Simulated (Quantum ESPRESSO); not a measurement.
# Electron–phonon coupling in Al

Aluminum (Al), cubic, space group Fm3̄m (No. 225), with a = 3.978 Å. Computed with LDA in Quantum ESPRESSO: phonons by linear response on 4 × 4 × 4 wavevectors, at the computed lattice constants.

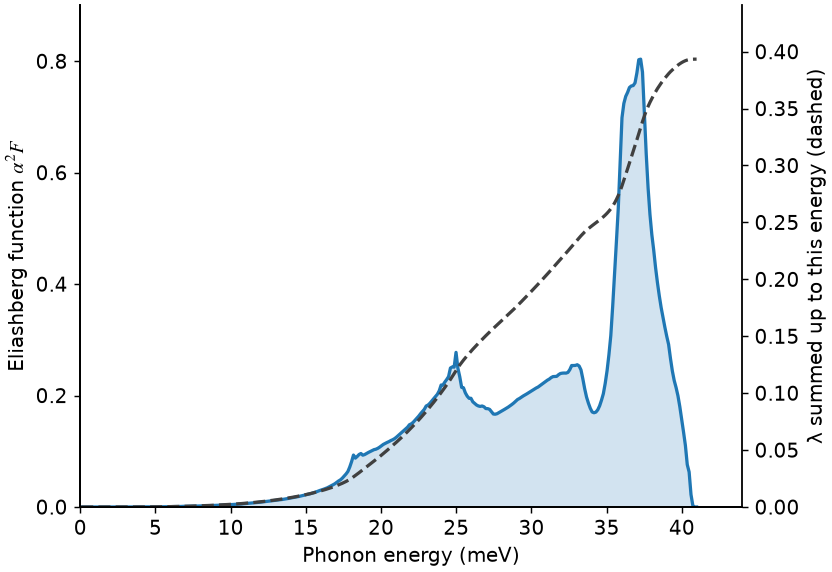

α²F counts the phonons at each energy, weighted by how strongly they scatter electrons at the Fermi level; λ is twice the integral of α²F(ω)/ω. The dashed line ends at λ = 0.39. Phonons under 30.5 meV supply half of it. The logarithmic mean of the phonon energies, weighted by the coupling, is 28.5 meV. With μ* = 0.1 for the Coulomb repulsion the Allen–Dynes formula turns these numbers into a superconducting transition near 1 K, an estimate that depends strongly on λ and μ*. The measured transition lies at 1.18 K.

Wall times in the study that this comes from, which may hold more runs than are used here (LDA, Al, 1 atom, k-mesh 16×16×16, cutoff 44 Ry, q-mesh 4×4×4), on shared hosts:

| program | run | hardware | wall time |
| --- | --- | --- | --- |
| Quantum ESPRESSO's ph.x | phonons by linear response | 4 MPI ranks of Intel Xeon at 2.50GHz (Skylake/Cascade Lake) | 20 min |
| Quantum ESPRESSO's matdyn.x | phonon density of states, Eliashberg function | 1 thread of Intel Xeon at 2.50GHz (Skylake/Cascade Lake) | 53 s |

Each time is that of one step. Some steps read the files of earlier runs, which need not all be listed here.

[This study's Quantum ESPRESSO runs used version 7.5.]
